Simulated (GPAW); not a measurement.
The Li K edge of atom 3 in LiB (P6_3/mmc), with 3 B at 2.32 Å (trigonal planar, site symmetry -6m2), was computed in 2 ways: excited-electron core hole (neutral cell) and no core hole. Program and functional: GPAW, LDA, Gaussian full width 0.9 eV up to 4 eV, rising linearly to 3.5 eV at 25 eV; cells of 4 and 24 atoms (the run without a hole in the smaller).

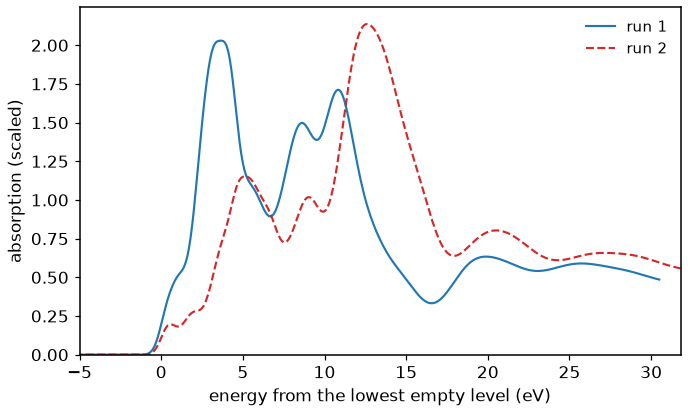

Each run is counted from its own lowest empty level or Fermi level and scaled to a mean of 1 over its first 20 eV.

Which run is which?

Run 1: excited-electron core hole (neutral cell) (area from −2 to 6 eV 7.3, main maxima 3.6 eV (2.03), 8.6 eV (1.50), 10.8 eV (1.71) and 19.9 eV (0.63)). Run 2: no core hole (area from −2 to 6 eV 3.5, main maxima 5.1 eV (1.15), 9.0 eV (1.02), 12.6 eV (2.14) and 20.5 eV (0.80)). With each curve scaled to its own mean, the area from −2 to 6 eV with the hole is 7.3 against 3.5, and the centre of weight from −1 to 20 eV moves by -2.7 eV: the hole pulls the absorber's empty states down.

Wall times of the underlying runs (GPAW, LDA, LiB, cutoff 500 eV), all on 4 MPI ranks of Arm Neoverse V2, shared host:

| run | atoms | k-mesh | spectrum's k-mesh | empty bands | core hole | wall time |
| --- | --- | --- | --- | --- | --- | --- |
| SCF | 4 | 7×7×8 | – | – | – | 8.5 s |
| core-level spectrum | 4 | 10×10×11 | 9×9×10 | 29 | – | 5.8 min |
| core-level spectrum | 24 | 5×5×5 | 6×6×6 | 156 | XCH | 17 min |

[Hosts, paths, dates, database ids (printed as entryN), source tags and the programs' standing remarks are cut or masked in the printed files.]

[Lists of maxima count a maximum above −3 eV only where it reaches 4 % of the highest in the window and stands out from its surroundings by 2 % of it (1.5 % where it reaches 55 %); shoulders and weaker maxima are passed over, and of the rest the first, up to two pre-edge ones and the few strongest are named.]
